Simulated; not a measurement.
## Bi (R-3m, 2 atoms in the cell): free strain along c against strain, fitted and tested on a withheld row

The database entry behind the starting cell lists a temperature near 78 K, so it need not match the best structure at ambient conditions.

System: Bi (R-3m, 2 atoms in the cell), 2 Bi in the cell. From the study “Bi (R-3m, 2 atoms in the cell) under biaxial strain in the (0001) plane, that of a and b”.

Method: DFT LDA, scalar-relativistic, plane waves, PAW; PAW set soft_1. Settings shared by all rows: cutoff 420 eV, 12×12×12 k-mesh. Spin-orbit coupling is left out, which can matter for the heavy elements here. The PAW files were made for PBE; the program adapts parts of them to the functional of the run, but their partial waves stay those of PBE, an approximation that was not tested in this session. Only the zone centre was solved, so an instability at another wavevector cannot show here.

Stress is positive in compression; energies are extrapolated to zero smearing, and E0 is that at rest; the edges not held and the atoms are relaxed in each cell; all runs use 12×12×12 k points and Methfessel-Paxton smearing of 0.2 eV.

Results; the value marked ? is withheld:

```
strain (%)  free strain along c (%)
        -4                     5.35
        -3                     3.90
        -2                        ?
        -1                     1.23
         0                     0.00
         1                    -1.18
         2                    -2.36
         3                    -3.56
         4                    -4.81
```

**Question.** What free strain along c should the row at strain = -2 % hold? Fit a suitable law to the other rows.

**Law.** A free edge answers a strain in proportion at first, so a cubic holds the ratio and its change. In symbols, y = c0 + c1 x + c2 x² + c3 x³, both in %, with free strain along c in %.

**Fit.** Least squares on 8 rows gives c0 = 0.0099141, c1 = -1.2043, c2 = 0.01665 and c3 = -0.0041358.

```
strain (%)  computed     fit  computed − fit
        -4      5.35   5.358          -0.008
        -3      3.90   3.884           0.016
        -1      1.23   1.235          -0.005
         0      0.00   0.010          -0.010
         1     -1.18  -1.182           0.002
         2     -2.36  -2.365           0.005
         3     -3.56  -3.565           0.005
         4     -4.81  -4.806          -0.004
```

At zero strain the ratio is −c1 = 1.2, the biaxial relaxation ratio of this plane.

**Prediction.** At strain = -2 % the law predicts 2.518 %. The computed value is 2.52 %, within one unit of its last digit of the prediction. The row lies between fitted rows, so this is an interpolation. The miss is of the size of the rounding of the printed values.

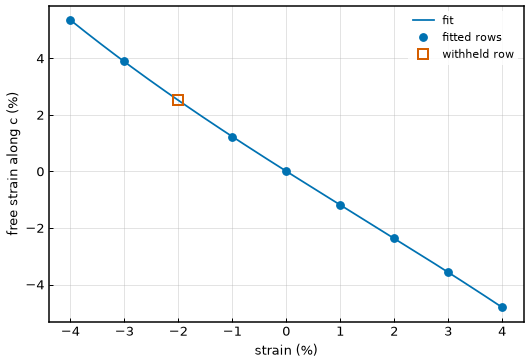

The rows, the fitted law and the withheld row.

Wall times in the study that this comes from, which may hold more runs than are used here (LDA, Bi, 2 atoms, k-mesh 12×12×12, cutoff 420 eV), all on 4 threads of Arm Neoverse V1, shared host:

| run | runs | wall time |
| --- | --- | --- |
| cell relaxation | 10 | 15 to 20 s each |
| DFPT phonons | 9 | 35 to 41 s each |

[Logs are printed without paths, hosts, clocks, repeated set-up lines and the standing remarks that a program may print on its own settings, such as how far it seeks lower states.]

[Hosts, paths, dates, database ids (printed as entryN), source tags and the programs' standing remarks are cut or masked in the printed files.]
